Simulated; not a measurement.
# ScAl: symmetry broken, then relaxed

The task, for ScAl: disturb the structure and relax it again.

Computed with an electronic-structure code (DFT PBEsol, scalar-relativistic, plane waves, PAW, unless a step's input says otherwise).

2 further runs of the same task are left out: 2 set aside as unsound or not needed.

### 1 Starting point

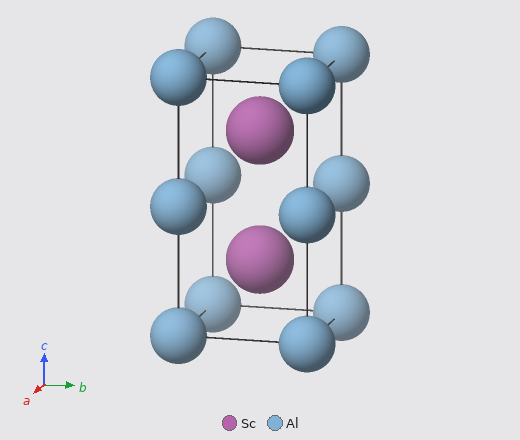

Start, viewed slightly off an axis; scandium pink, aluminium light blue. Atoms on the faces are drawn again on the opposite ones.

Structure file:

```cif
data_structure
_symmetry_space_group_name_H-M 'P 1'
_symmetry_Int_Tables_number 1
_cell_length_a 3.3444
_cell_length_b 3.3444
_cell_length_c 6.6888
_cell_angle_alpha 90.000
_cell_angle_beta 90.000
_cell_angle_gamma 90.000
_cell_volume 74.81
loop_
_atom_site_label
_atom_site_type_symbol
_atom_site_fract_x
_atom_site_fract_y
_atom_site_fract_z
_atom_site_occupancy
Sc1 Sc 0.50000 0.50000 0.25000 1
Sc2 Sc 0.50000 0.50000 0.75000 1
Al1 Al 0.00000 0.00000 0.50000 1
Al2 Al 0.00000 0.00000 0.00000 1
```

It goes back to an entry of the Materials Project, which need not be the stable form.

It is built from the cell relaxed beforehand with the same method (18.70 Å³/atom).

### 2 The reference: the undisturbed cell on the scan's mesh

Input file input.yaml:

```yaml
crystal:
  lattice:
    - [3.3444038939, 0.0, 0.0]
    - [0.0, 3.3444038939, 0.0]
    - [0.0, 0.0, 6.6888077878]
  atoms:
    - { symbol: Sc, position: [0.5, 0.5, 0.25] }
    - { symbol: Sc, position: [0.5, 0.5, 0.75] }
    - { symbol: Al, position: [0.0, 0.0, 0.5] }
    - { symbol: Al, position: [0.0, 0.0, 0.0] }
basis:
  ecutwfc: 420
kpoints:
  mp_grid: { grid: [10, 10, 6] }
hamiltonian:
  xc: pbesol
scf:
  occupations: { method: gaussian, width: 0.15 }
output:
  forces: true
  stress: true
  eigenvalues: true
  write_density: true
  write_potential: true
  elf: true
  volumetric_format: npy
```

Launch:

```sh
> dft run input.yaml --threads 1 --pin off --max-ram 2560MiB --backend cpu --events-out ev --progress --plain --runs-dir out
```

Standard output, shortened:

```text
Warning: RAYON_NUM_THREADS=1 ignored (pool sized by the plan → 1); use --threads N
[...]
Pseudopotentials: kind: paw
Pseudopotential: Sc, paw, valence charge 11, recommended cutoff 420 eV (normal), Sc.paw
Pseudopotential: Al, paw, valence charge 3, recommended cutoff 420 eV (normal), Al.paw
Functional definition: PBEsol
[...]
Crystal: 4 atoms, lattice volume = 74.815 Å³
Basis set: ecut = 420 eV, 1447 PW (Γ), exchange–correlation on 48×48×90 points (8 copies of the dense FFT grid, shifted against one another)
Bands: 18, of which v1, the nominal top of the filled ones, is band 14 counted from 1 (13 counted from 0)
Symmetry: 32 space group operations
Space group: Pm-3m (ITA 221), of the structure as read, at distance tolerance 4.2e-5 Å
k-points: 84 of 600
[...]
SCF iter   1: F=—  HF=-5273.713389 eV  |F-HF|=—  |Δ(HF+E_count)|=         —  Δρ=2.52e-3  dr2=6.59e-3  ethr=1.77e-3  ⟨swp⟩=5.1  Hψ=7150  notcnv=0
[...]
SCF iter   6: F=-5273.710654 eV  HF=-5273.710654 eV  |F-HF|=8.77e-10  |Δ(HF+E_count)|=   2.12e-8  Δρ=1.34e-6  dr2=1.19e-9  ethr=2.59e-10  ⟨swp⟩=4.9  Hψ=7620  notcnv=0
[...]
SCF converged after 6 iterations
Free energy (F): -5273.710654 eV
[...]
E sigma→0 (E₀):  -5273.702092 eV
Entropy (-TS):   -0.017124 eV (-4.281 meV/atom)
Fermi energy:    9.804988 eV
[...]
--- Forces (eV/Å), atoms counted from 1 ---
  atom   1  Sc     0.00000000     0.00000000     0.00000000
  atom   2  Sc     0.00000000     0.00000000     0.00000000
  atom   3  Al    -0.00000000     0.00000000     0.00000000
  atom   4  Al    -0.00000000     0.00000000     0.00000000
[...]
--- Stress (GPa, compression-positive) ---
        0.005635       0.000000       0.000000
        0.000000       0.005635       0.000000
        0.000000       0.000000       0.050717
  P = ⅓ Tr σ = 0.0207 GPa (0.207 kbar)
--- Band table (eV; the first three rows and the last of 84) ---
  k-point 0: bands = ["-39.3615", "-39.3448", "-18.2364", "-18.0377", "-18.0373", "-18.0373", "-18.0193", "-18.0193", "1.2608", "4.1085", "5.1935", "9.0901", "9.0903", "10.0580", "10.5963", "10.5963", "12.5807", "12.5807"]
[...]
```

It took 12 s on 1 thread of Intel Xeon Platinum 8259CL at 2.50GHz (Skylake/Cascade Lake), shared host; peak memory 0.45 GiB.

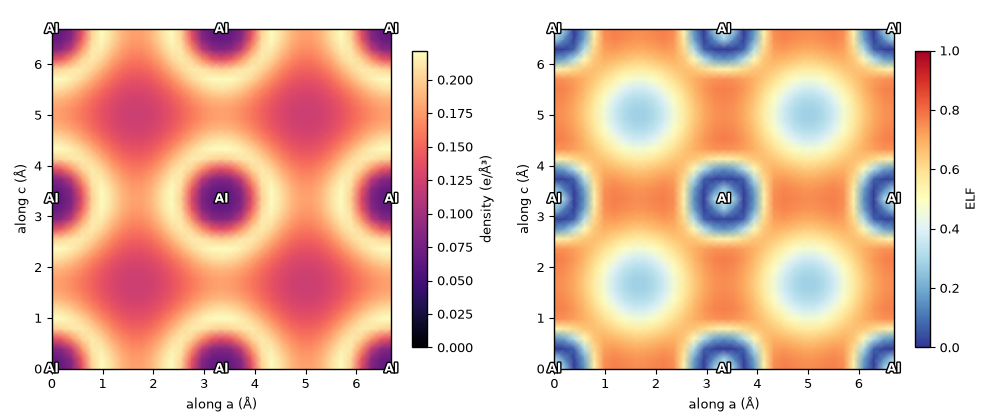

Density (left) and ELF (right) in a lattice plane of the grid's cell (edges 3.34 and 6.69 Å, at 0.000 of the third edge), which holds Al. Only atoms in the plane are labelled. Both are smooth fields of the valence electrons: close to the nuclei they are not physical.

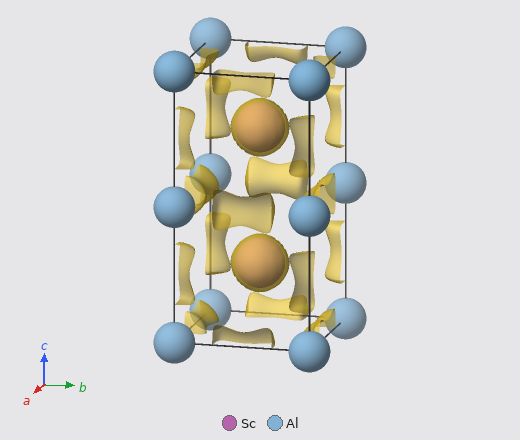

Surface of ELF = 0.71, drawn in one cell.

The highest ELF values outside the cores: 0.77 beside Al, off the lines to its neighbours, 1.2 Å from Al.

The cell is repeated 2 times, 4 atoms in all. The reference gives a free energy of -5273.7107 eV, pressure 0.02 GPa, largest force 0.000 eV/Å and gap on the mesh none (metal).

### 3 Breaking the symmetry

A zone-boundary wave of random shape, sigma 0.15 Å. Displacements in the unstrained cell, with the mean shift removed:

```
atom  ux (Å)  uy (Å)  uz (Å)
 Sc1  -0.019   0.200  -0.005
 Sc2   0.019  -0.200   0.005
 Al3   0.219   0.106  -0.010
 Al4  -0.219  -0.106   0.010
```

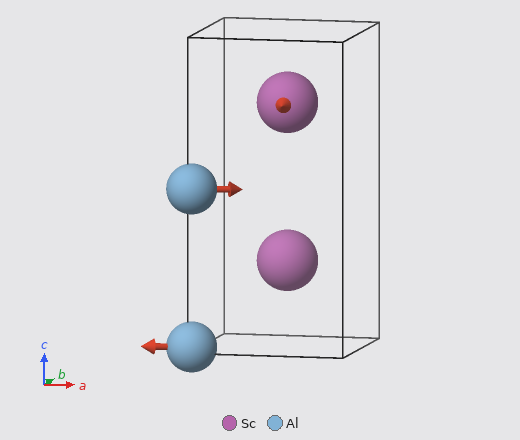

The displacements as arrows, enlarged. Each atom of the cell is drawn once.

### 4 Single point of the disturbed structure

Edit input.yaml of step 2 so:

```diff
@@ -6,6 +6,6 @@
   atoms:
-    - { symbol: Sc, position: [0.5, 0.5, 0.25] }
-    - { symbol: Sc, position: [0.5, 0.5, 0.75] }
-    - { symbol: Al, position: [0.0, 0.0, 0.5] }
-    - { symbol: Al, position: [0.0, 0.0, 0.0] }
+    - { symbol: Sc, position: [0.4943447422, 0.5598052854, 0.2492211261] }
+    - { symbol: Sc, position: [0.5056552578, 0.4401947146, 0.7507788739] }
+    - { symbol: Al, position: [0.0656056049, 0.03182706, 0.498569407] }
+    - { symbol: Al, position: [-0.0656056049, -0.03182706, 0.001430593] }
 basis:
```

Launch:

```sh
> dft run input.yaml --threads 1 --pin off --max-ram 2560MiB --backend cpu --events-out ev --progress --plain --runs-dir out
```

Standard output, shortened:

```text
Warning: RAYON_NUM_THREADS=1 ignored (pool sized by the plan → 1); use --threads N
[...]
[... 4 set-up lines as earlier in the session ...]
[...]
Crystal: 4 atoms, lattice volume = 74.815 Å³
Basis set: ecut = 420 eV, 1447 PW (Γ), exchange–correlation on 48×48×90 points (8 copies of the dense FFT grid, shifted against one another)
Bands: 18, of which v1, the nominal top of the filled ones, is band 14 counted from 1 (13 counted from 0)
Symmetry: 1 space group operations
Space group: P1 (ITA 1), of the structure as read, at distance tolerance 4.2e-5 Å
k-points: 304 of 600 (time reversal used)
[...]
SCF converged after 6 iterations
Free energy (F): -5273.100483 eV
[...]
E sigma→0 (E₀):  -5273.093872 eV
Entropy (-TS):   -0.013222 eV (-3.305 meV/atom)
Fermi energy:    9.702106 eV
[...]
--- Forces (eV/Å), atoms counted from 1 ---
  atom   1  Sc     0.00664681    -1.26108279     0.24476680
  atom   2  Sc    -0.03174686     1.20517579     0.13067292
  atom   3  Al    -1.41682431    -0.62822095    -0.12236450
  atom   4  Al     1.44192507     0.68412768    -0.25307282
[...]
--- Stress (GPa, compression-positive) ---
        2.450705       0.860640      -0.147333
        0.860640       2.385094      -0.094001
       -0.147333      -0.094001       4.023872
  P = ⅓ Tr σ = 2.9532 GPa (29.532 kbar)
--- Band table (eV; the first three rows and the last of 304) ---
  k-point 0: bands = ["-39.3616", "-39.3303", "-18.2519", "-18.0642", "-18.0433", "-18.0290", "-18.0149", "-17.9992", "1.2748", "4.1125", "5.2345", "8.9959", "9.1211", "9.8548", "10.5973", "10.6819", "12.1372", "12.4411"]
[...]
```

Run time: 60 s. Hardware: 1 thread of Intel Xeon Platinum 8259CL at 2.50GHz (Skylake/Cascade Lake), shared host; peak memory 0.71 GiB.

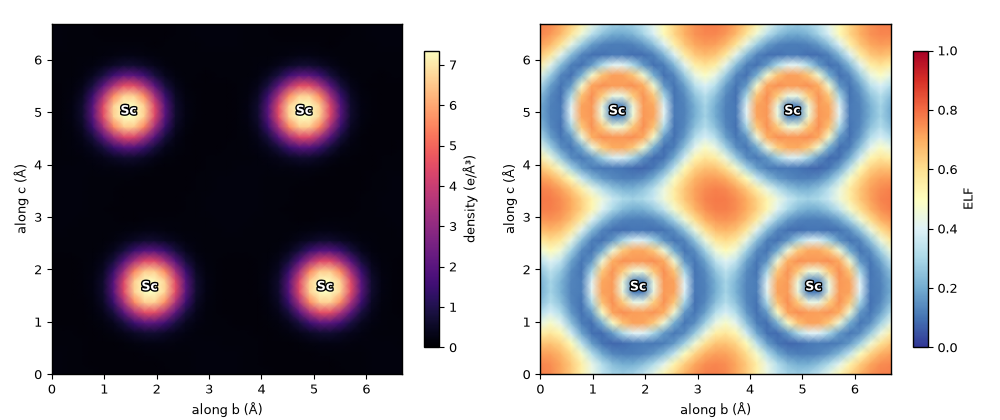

Density (left) and ELF (right) in a lattice plane of the grid's cell (edges 3.34 and 6.69 Å, at 0.494 of the third edge), which holds Sc. Only atoms in the plane are labelled. Both are smooth fields of the valence electrons: close to the nuclei they are not physical.

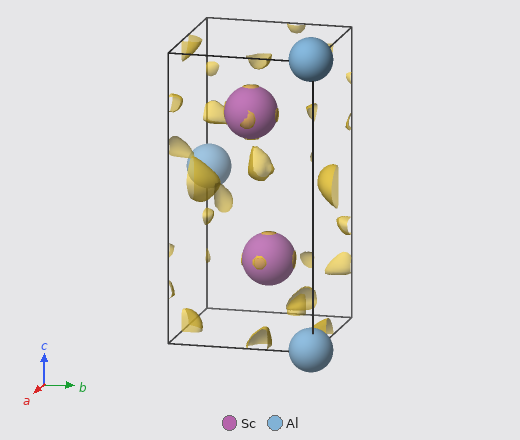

Surface of ELF = 0.76, drawn in one cell.

The highest ELF values outside the cores: 0.82 beside Al, off the lines to its neighbours, 1.2 Å from Al.

(Continued in part 2 of 2.)
